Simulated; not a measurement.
**Mg₂₇O₂₆ (charge +2): geometry relaxation (part 1 of 4)**

System: Mg₂₇O₂₆ (defect cell, 53 atoms in the cell, total charge +2).
Method: DFT, PBE, plane-wave PAW, default files, scalar-relativistic, frozen cores, no spin polarisation.

The structure derives from an entry of the Crystallography Open Database. It belongs to a series of runs on one base structure; here: O vacancy, charge +2, ions relaxed.

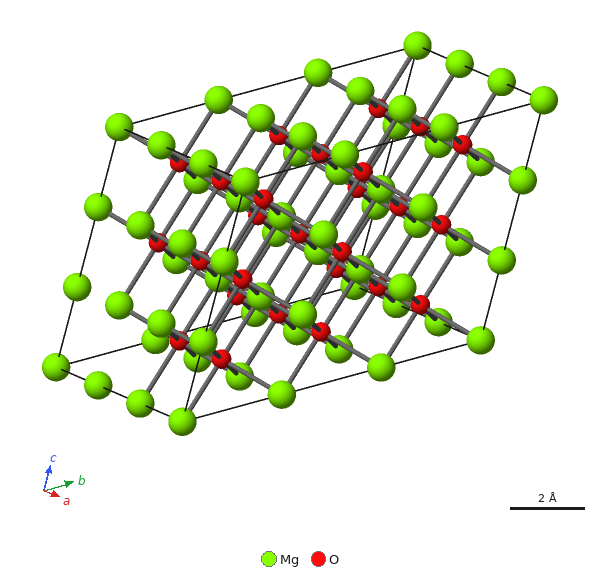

*The input geometry (ball-and-stick view of the cell of the calculation, seen slightly off an axis).*

Near neighbours in the crystal (not all of them lie inside the picture): Mg has 6 O at 2.02 Å; Mg has 5 O at 2.02 Å; O has 6 Mg at 2.02 Å.

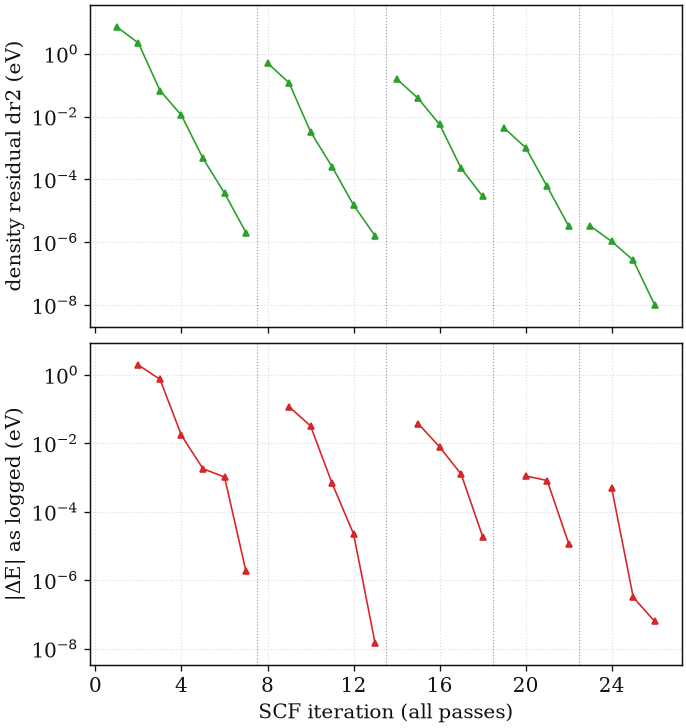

*Convergence of the self-consistent field: density residual dr2 and size of the energy change against the SCF iteration. The dotted lines part the SCF passes of the relaxation: geometry steps, rejected trials and re-solves on a re-selected basis.*

The 5 passes take 4 to 7 iterations each, 26 in all.

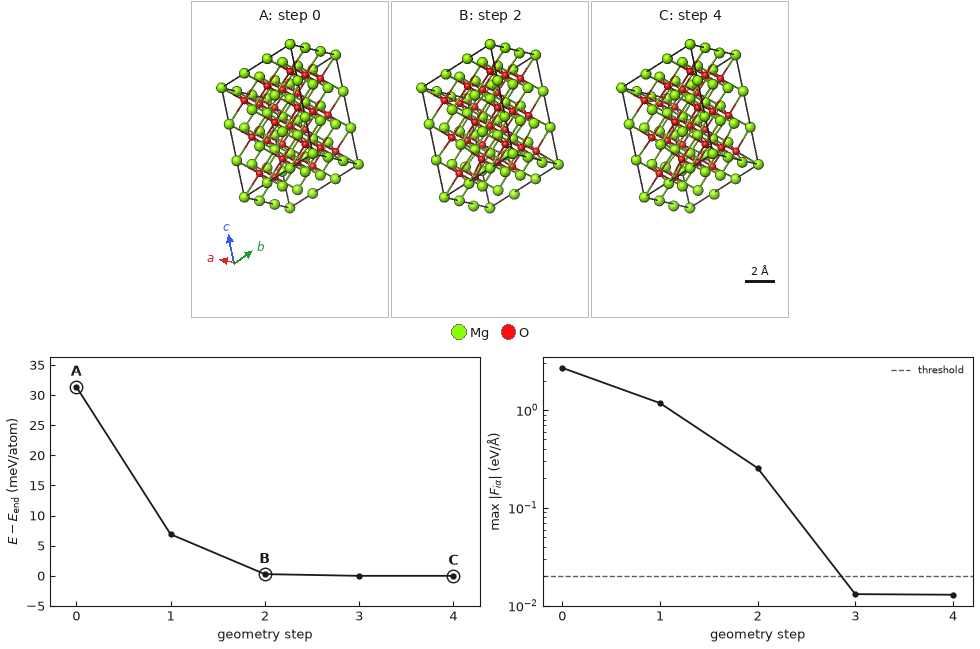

*Frames of the relaxation (ball-and-stick view of the cell of the calculation, seen at an oblique angle) above the curves, on which the letters mark them (the first geometry is step 0 here and step 1 in the log).*

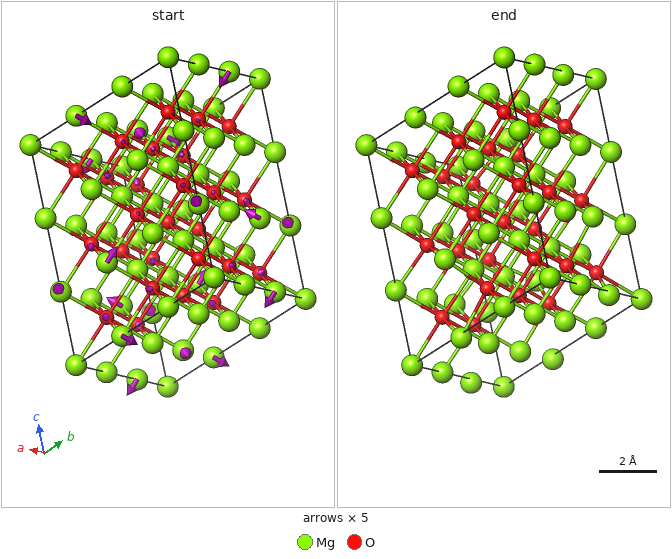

*Before (left) and after (right) the relaxation, at one scale (ball-and-stick view of the cell of the calculation, seen at an oblique angle). The pink arrows give the displacements, magnified 5 times.*

The energy falls by 31.4 meV per atom in 4 geometry steps. Largest force component: 2.7 eV/Å at the start, 0.013 eV/Å at the end. The largest moves, 0.14 Å, are those of Mg2, Mg4, Mg5, Mg10, Mg11 and Mg13. Largest moves by element: Mg 0.14 Å, O 0.05 Å. The cell doesn't change. Among the contacts that change: Mg10–O44 2.019 → 1.908 Å, Mg12–O28 2.019 → 2.062 Å, Mg10–O29 2.018 → 1.988 Å, Mg12–O43 2.019 → 2.014 Å. Among the angles that change: Mg2–O34–Mg11 90.0° → 100.3°, O30–Mg13–O38 180.0° → 169.7°, Mg2–O34–Mg18 180.0° → 173.9°. (Atoms are counted from 1 in the order of the input.)

The input and output of the run follow.

Input file
```yaml
crystal:
  lattice:
    - [0.0, 6.0555, 6.0555]
    - [6.0555, 0.0, 6.0555]
    - [6.0555, 6.0555, 0.0]
  atoms:
    - { symbol: Mg, position: [0.0, 0.0, 0.0] }
    - { symbol: Mg, position: [0.0, 0.0, 0.3333333333] }
    - { symbol: Mg, position: [0.0, 0.0, 0.6666666667] }
    - { symbol: Mg, position: [0.0, 0.3333333333, 0.0] }
    - { symbol: Mg, position: [0.0, 0.3333333333, 0.3333333333] }
    - { symbol: Mg, position: [0.0, 0.3333333333, 0.6666666667] }
    - { symbol: Mg, position: [0.0, 0.6666666667, 0.0] }
    - { symbol: Mg, position: [0.0, 0.6666666667, 0.3333333333] }
    - { symbol: Mg, position: [0.0, 0.6666666667, 0.6666666667] }
    - { symbol: Mg, position: [0.3333333333, 0.0, 0.0] }
    - { symbol: Mg, position: [0.3333333333, 0.0, 0.3333333333] }
    - { symbol: Mg, position: [0.3333333333, 0.0, 0.6666666667] }
    - { symbol: Mg, position: [0.3333333333, 0.3333333333, 0.0] }
    - { symbol: Mg, position: [0.3333333333, 0.3333333333, 0.3333333333] }
    - { symbol: Mg, position: [0.3333333333, 0.3333333333, 0.6666666667] }
    - { symbol: Mg, position: [0.3333333333, 0.6666666667, 0.0] }
    - { symbol: Mg, position: [0.3333333333, 0.6666666667, 0.3333333333] }
    - { symbol: Mg, position: [0.3333333333, 0.6666666667, 0.6666666667] }
    - { symbol: Mg, position: [0.6666666667, 0.0, 0.0] }
    - { symbol: Mg, position: [0.6666666667, 0.0, 0.3333333333] }
    - { symbol: Mg, position: [0.6666666667, 0.0, 0.6666666667] }
    - { symbol: Mg, position: [0.6666666667, 0.3333333333, 0.0] }
    - { symbol: Mg, position: [0.6666666667, 0.3333333333, 0.3333333333] }
    - { symbol: Mg, position: [0.6666666667, 0.3333333333, 0.6666666667] }
    - { symbol: Mg, position: [0.6666666667, 0.6666666667, 0.0] }
    - { symbol: Mg, position: [0.6666666667, 0.6666666667, 0.3333333333] }
    - { symbol: Mg, position: [0.6666666667, 0.6666666667, 0.6666666667] }
    - { symbol: O, position: [0.1666666667, 0.1666666667, 0.5] }
    - { symbol: O, position: [0.1666666667, 0.1666666667, 0.8333333333] }
    - { symbol: O, position: [0.1666666667, 0.5, 0.1666666667] }
    - { symbol: O, position: [0.1666666667, 0.5, 0.5] }
    - { symbol: O, position: [0.1666666667, 0.5, 0.8333333333] }
    - { symbol: O, position: [0.1666666667, 0.8333333333, 0.1666666667] }
    - { symbol: O, position: [0.1666666667, 0.8333333333, 0.5] }
    - { symbol: O, position: [0.1666666667, 0.8333333333, 0.8333333333] }
    - { symbol: O, position: [0.5, 0.1666666667, 0.1666666667] }
    - { symbol: O, position: [0.5, 0.1666666667, 0.5] }
    - { symbol: O, position: [0.5, 0.1666666667, 0.8333333333] }
    - { symbol: O, position: [0.5, 0.5, 0.1666666667] }
    - { symbol: O, position: [0.5, 0.5, 0.5] }
    - { symbol: O, position: [0.5, 0.5, 0.8333333333] }
    - { symbol: O, position: [0.5, 0.8333333333, 0.1666666667] }
    - { symbol: O, position: [0.5, 0.8333333333, 0.5] }
    - { symbol: O, position: [0.5, 0.8333333333, 0.8333333333] }
    - { symbol: O, position: [0.8333333333, 0.1666666667, 0.1666666667] }
    - { symbol: O, position: [0.8333333333, 0.1666666667, 0.5] }
    - { symbol: O, position: [0.8333333333, 0.1666666667, 0.8333333333] }
    - { symbol: O, position: [0.8333333333, 0.5, 0.1666666667] }
    - { symbol: O, position: [0.8333333333, 0.5, 0.5] }
    - { symbol: O, position: [0.8333333333, 0.5, 0.8333333333] }
    - { symbol: O, position: [0.8333333333, 0.8333333333, 0.1666666667] }
    - { symbol: O, position: [0.8333333333, 0.8333333333, 0.5] }
    - { symbol: O, position: [0.8333333333, 0.8333333333, 0.8333333333] }
total_charge: 2
kpoints:
  mp_grid: { grid: [3, 3, 3] }
scf:
  occupations: { method: fermi_dirac, width: 0.01 }
hamiltonian:
  xc: pbe
  pseudopotentials: { kind: paw, frozen_core: stored }
output:
  forces: true
  stress: true
  populations: true
  efg: { quadrupole_moments_barn: { Mg: 0.1994, O: -0.02558 } }
relax:
  f_tol: 0.02
  max_steps: 50
```

Run as:
```bash
dft run input.yaml --threads 4 --pin off --max-ram 8192MiB --backend cpu --events-out ev --progress --plain --runs-dir out
```

Log
```
Warning: output.stress: scf.convergence.dr2_threshold = 1e-7 eV (the SCF's general default) is looser than the 5.3e-9 eV advised for a printed stress (1e-10 eV for each atom of the cell: 53). What an SCF threshold leaves in a stress goes as its square root, and in the free energy as the threshold itself, and one threshold admits the most on a small cell: of the crystals measured, under no hybrid functional and no lock of the moments, on runs that ended without the residual-converged pass, on stresses that held no estimate of that error, the worst erred by over 100 MPa in a component at 1e-7 eV an atom and by under 5 at 1e-10. Every solve of this run answers to scf.convergence.dr2_threshold, and the tensor of one is reported: a single SCF on the reported geometry and on this run's grids (its basis.xc_grid and basis.ecutrho_ratio typed), with scf.convergence.dr2_threshold at 5.3e-9 eV or tighter, prints it and tightens no other solve. Else set scf.convergence.dr2_threshold to 5.3e-9 eV or tighter. The threshold is an SCF's pass mark: one that does not reach it within its budget of iterations ends unconverged, or closes short of it on a stop that the run arms, and scf.convergence.dr2_threshold's page says what that costs each kind of run
Engine: dft, x86_64-unknown-linux-gnu
Pseudopotentials: kind: paw
Pseudopotential: Mg, paw, valence charge 10, recommended cutoff 420 eV (normal), Mg.paw
Pseudopotential: O, paw, valence charge 6, recommended cutoff 420 eV (normal), O.paw
Functional definition: PBE
  parameter kappa = 0.804
  parameter beta = 0.06672455060314922
  exchange = pbe_x(kappa = kappa, mu = beta*pi^2/3)
  correlation = pbe_c(beta = beta)
Crystal: 53 atoms, lattice volume = 444.099 Å³
Basis set: ecut = 420 eV, 8657 PW (Γ), exchange–correlation on 120×120×120 points (8 copies of the dense FFT grid, shifted against one another)
Bands: 265, of which v1, the nominal top of the filled ones, is band 212 counted from 1 (211 counted from 0)
Symmetry: 48 space group operations
Space group: Fm-3m (ITA 225), of the structure as read, at distance tolerance 7.6e-5 Å
k-points: 4 of 27
Non-local potential: Mg, projectors of the file, l = 0: 3, l = 1: 2, l = 2: 1
Non-local potential: O, projectors of the file, l = 0: 2, l = 1: 2, l = 2: 1
PAW form: soft (Blöchl's): semilocal exchange-correlation on the pseudo side does not see the compensation charge
PAW one-centre angular grid: Mg, 110 points (default); XC on 64 Gauss nodes
PAW one-centre angular grid: O, 110 points (default); XC on 64 Gauss nodes
Initial density: superposition of atomic densities (neutral atoms scaled as one to the charged cell's electrons: chi_scale 0, normalization atom), corrected by the library's trained network
Initial wavefunctions: pseudopotential atomic-orbital guess
Functional: x = pbe(κ = 0.804, μ = 0.2195149727645171), c = pbe(β = 0.06672455060314922)
SCF iter   1: F=—  HF=-66788.425316 eV  |F-HF|=—  |Δ(HF+E_count)|=         —  Δρ=2.25e-2  dr2=7.12e0  ethr=1.77e-3  ⟨swp⟩=6.0  Hψ=4500  notcnv=0  defer=26
preconditioner: auto → Resta (q_TF=auto, 2.707 Å⁻¹)  ε∞=3.3  [insulator: Δε(μ)=2.468 eV  Ē_g=16.878 eV  σ=0.010 eV  W_gap=1.00  n_scr=168 (ndim 8)  ℏωp=25.4 eV  f_vac=0.000  D(μ)=0.00/eV (n_scr^D=0)  ε∞_Penn≈3.3]
SCF iter   2: F=—  HF=-66786.502825 eV  |F-HF|=—  |Δ(HF+E_count)|=    1.92e0  Δρ=1.27e-2  dr2=2.17e0  ethr=1.68e-3  ⟨swp⟩=2.0  Hψ=1239  notcnv=0  defer=193
SCF iter   3: F=—  HF=-66785.762655 eV  |F-HF|=—  |Δ(HF+E_count)|=   7.40e-1  Δρ=2.77e-3  dr2=6.71e-2  ethr=5.11e-4  ⟨swp⟩=3.2  Hψ=1646  notcnv=0  defer=193
SCF iter   4: F=—  HF=-66785.745718 eV  |F-HF|=—  |Δ(HF+E_count)|=   1.69e-2  Δρ=1.21e-3  dr2=1.09e-2  ethr=1.58e-5  ⟨swp⟩=3.0  Hψ=1543  notcnv=0  defer=194
SCF iter   5: F=—  HF=-66785.743922 eV  |F-HF|=—  |Δ(HF+E_count)|=   1.80e-3  Δρ=2.95e-4  dr2=4.65e-4  ethr=2.58e-6  ⟨swp⟩=2.0  Hψ=1196  notcnv=0  defer=194
SCF iter   6: F=—  HF=-66785.744955 eV  |F-HF|=—  |Δ(HF+E_count)|=   1.03e-3  Δρ=8.41e-5  dr2=3.64e-5  ethr=1.10e-7  ⟨swp⟩=2.0  Hψ=1607  notcnv=0  defer=194
SCF iter   7: F=-66785.744952 eV  HF=-66785.744953 eV  |F-HF|=1.03e-6  |Δ(HF+E_count)|=   1.79e-6  Δρ=1.84e-5  dr2=2.02e-6  ethr=2.36e-9  ⟨swp⟩=4.0  Hψ=3486  notcnv=0
SCF 1 converged in 7 iterations: F = -66785.744952 eV  dr2 = 2.02e-6
  greatest PAW one-centre occupation: 1.000 electrons in one spin orbital (limit 2), on the Mg atom at site 16 (counted from 0), in its partial waves of l = 0
relax step   1: F+E_penalty+E_count = -66785.74495188 eV  Δ(F+E_penalty+E_count) = +0.000e0 eV  max|allowed force component| = 2.701e0 eV/Å  Δτ_max = 0.0000 Å  (7 SCF iters, dr2 threshold 1.00e-5 eV, accepted)
Initial density: handed on by an earlier stage of this run
Initial wavefunctions: those handed on with the density
iter 1 solved again at ethr=1.31e-4 eV; its pass at ethr=3.10e-3 eV (dr2=5.54e-1 eV) is discarded
SCF iter   1: F=—  HF=-66787.191183 eV  |F-HF|=—  |Δ(HF+E_count)|=         —  Δρ=1.02e-2  dr2=5.03e-1  ethr=1.31e-4  ⟨swp⟩=1.0  Hψ=3305  notcnv=0  defer=193
preconditioner: auto → Resta (q_TF=auto, 2.707 Å⁻¹)  ε∞=3.3  [insulator: Δε(μ)=1.541 eV  Ē_g=16.817 eV  σ=0.010 eV  W_gap=1.00  n_scr=168 (ndim 8)  ℏωp=25.4 eV  f_vac=0.000  D(μ)=0.00/eV (n_scr^D=0)  ε∞_Penn≈3.3]
SCF iter   2: F=—  HF=-66787.074172 eV  |F-HF|=—  |Δ(HF+E_count)|=   1.17e-1  Δρ=5.13e-3  dr2=1.19e-1  ethr=1.19e-4  ⟨swp⟩=3.0  Hψ=1637  notcnv=0  defer=193
SCF iter   3: F=—  HF=-66787.042045 eV  |F-HF|=—  |Δ(HF+E_count)|=   3.21e-2  Δρ=8.35e-4  dr2=3.25e-3  ethr=2.81e-5  ⟨swp⟩=3.0  Hψ=1640  notcnv=0  defer=193
SCF iter   4: F=—  HF=-66787.042721 eV  |F-HF|=—  |Δ(HF+E_count)|=   6.76e-4  Δρ=2.37e-4  dr2=2.52e-4  ethr=7.67e-7  ⟨swp⟩=2.0  Hψ=1859  notcnv=0  defer=193
iter 5 did not close the SCF: its close was put off for the readings that it lacked (scf_convergence_deferred on its scf_iter line)
SCF iter   5: F=-66787.042693 eV  HF=-66787.042699 eV  |F-HF|=5.48e-6  |Δ(HF+E_count)|=   2.23e-5  Δρ=5.46e-5  dr2=1.51e-5  ethr=5.94e-8  ⟨swp⟩=2.2  Hψ=1572  notcnv=0  defer=193
SCF iter   6: F=-66787.042698 eV  HF=-66787.042699 eV  |F-HF|=2.91e-7  |Δ(HF+E_count)|=   1.44e-8  Δρ=1.97e-5  dr2=1.58e-6  ethr=3.57e-9  ⟨swp⟩=2.0  Hψ=2889  notcnv=0
SCF 2 converged in 6 iterations: F = -66787.042698 eV  dr2 = 1.58e-6
[... from here on the iterations of each SCF are left out, up to the last one ...]
relax step   2: F+E_penalty+E_count = -66787.04269831 eV  Δ(F+E_penalty+E_count) = -1.298e0 eV  max|allowed force component| = 1.179e0 eV/Å  Δτ_max = 0.0889 Å  (6 SCF iters, dr2 threshold 1.00e-4 eV, accepted)
preconditioner: auto → Resta (q_TF=auto, 2.707 Å⁻¹)  ε∞=3.3  [insulator: Δε(μ)=2.334 eV  Ē_g=16.824 eV  σ=0.010 eV  W_gap=1.00  n_scr=168 (ndim 8)  ℏωp=25.4 eV  f_vac=0.010  D(μ)=0.00/eV (n_scr^D=0)  ε∞_Penn≈3.3]
SCF 3 converged in 5 iterations: F = -66787.393513 eV  dr2 = 2.86e-5
relax step   3: F+E_penalty+E_count = -66787.39351307 eV  Δ(F+E_penalty+E_count) = -3.508e-1 eV  max|allowed force component| = 2.554e-1 eV/Å  Δτ_max = 0.0584 Å  (5 SCF iters, dr2 threshold 8.69e-5 eV, accepted)
preconditioner: auto → Resta (q_TF=auto, 2.707 Å⁻¹)  ε∞=3.3  [insulator: Δε(μ)=1.982 eV  Ē_g=16.797 eV  σ=0.010 eV  W_gap=1.00  n_scr=168 (ndim 8)  ℏωp=25.4 eV  f_vac=0.010  D(μ)=0.00/eV (n_scr^D=0)  ε∞_Penn≈3.3]
SCF 4 converged in 4 iterations: F = -66787.408596 eV  dr2 = 3.23e-6
relax step   4: F+E_penalty+E_count = -66787.40859566 eV  Δ(F+E_penalty+E_count) = -1.508e-2 eV  max|allowed force component| = 1.311e-2 eV/Å  Δτ_max = 0.0081 Å  (4 SCF iters, dr2 threshold 4.08e-6 eV, accepted)
iter 1 solved again at ethr=7.75e-10 eV; its pass at ethr=3.10e-3 eV (dr2=3.29e-6 eV) is discarded
SCF iter   1: F=—  HF=-66787.408113 eV  |F-HF|=—  |Δ(HF+E_count)|=         —  Δρ=3.35e-5  dr2=3.28e-6  ethr=7.75e-10  ⟨swp⟩=1.0  Hψ=2582  notcnv=0  defer=193
preconditioner: auto → Resta (q_TF=auto, 2.707 Å⁻¹)  ε∞=3.3  [insulator: Δε(μ)=2.003 eV  Ē_g=16.800 eV  σ=0.010 eV  W_gap=1.00  n_scr=168 (ndim 8)  ℏωp=25.4 eV  f_vac=0.010  D(μ)=0.00/eV (n_scr^D=0)  ε∞_Penn≈3.3]
SCF iter   2: F=—  HF=-66787.408596 eV  |F-HF|=—  |Δ(HF+E_count)|=   4.83e-4  Δρ=1.82e-5  dr2=1.05e-6  ethr=7.73e-10  ⟨swp⟩=2.0  Hψ=1691  notcnv=0  defer=193
SCF iter   3: F=—  HF=-66787.408596 eV  |F-HF|=—  |Δ(HF+E_count)|=   3.15e-7  Δρ=9.39e-6  dr2=2.66e-7  ethr=2.47e-10  ⟨swp⟩=2.0  Hψ=1607  notcnv=0  defer=193
SCF iter   4: F=-66787.408596 eV  HF=-66787.408596 eV  |F-HF|=2.52e-9  |Δ(HF+E_count)|=   6.19e-8  Δρ=1.62e-6  dr2=9.98e-9  ethr=2.36e-11  ⟨swp⟩=4.0  Hψ=3124  notcnv=0
SCF 5 converged in 4 iterations: F = -66787.408596 eV  dr2 = 9.98e-9
relax step   5: F+E_penalty+E_count = -66787.40859639 eV  Δ(F+E_penalty+E_count) = -7.282e-7 eV  max|allowed force component| = 1.292e-2 eV/Å  Δτ_max = 0.0000 Å  (4 SCF iters, accepted)
NSCF: frozen V_eff on 4 k-points
the band table was solved once a step of the walk had ended and its energy, with any forces and stress, was formed, with the checks that follow a solve (4170 applications of the Hamiltonian). They found nothing against the state; the energy, forces and stress were not computed again (output.eigenvalues in the input reference)
SCF converged after 4 iterations
Free energy (F): -66787.408596 eV
Harris-Foulkes:  -66787.408596 eV  (|F-HF|=2.52e-9)
Internal energy: -66787.408596 eV  (E = F + TS)
E sigma→0 (E₀):  -66787.408596 eV
Fermi energy:    10.658005 eV
--- Per-component energies (eV) ---
  E_band       = -7214.640541
  E_kinetic    = 6806.907412
  E_local      = -41781.548098  (includes V_loc(G=0)·N_el)
  E_nonlocal   = 3812.861396
  E_hartree    = 14568.546172
  E_xc         = -2781.554503
  E_vxc        = -3567.084155  (∫ρ·V_xc dr)
  E_paw        = -11984.176665  (= ΣΔE_a)
  E_vpaw       = -1622.931934  (= ΣTr[D̂ρ^β])
  E_aug_tail   = 0.065183  (compensation charges beyond the density's cutoff)
  E_ewald      = -35428.509494
  E_smearing   = -0.000000  (= −TS)
  E_closure    = -0.000000  (closes the sum)
  E_deformation_potential = 41.243380  (in the stress; not in F)
  Σ components = -66787.408596   (vs F -66787.408596, Δ=0.00e0)
```

Run time: the run behind this (53 atoms in its input) took 46 s (wall time) on 4 threads of Intel Xeon Platinum 8259CL (Skylake/Cascade Lake), with a peak memory of 2.7 GiB. The host was shared with other jobs. The program was a development build.
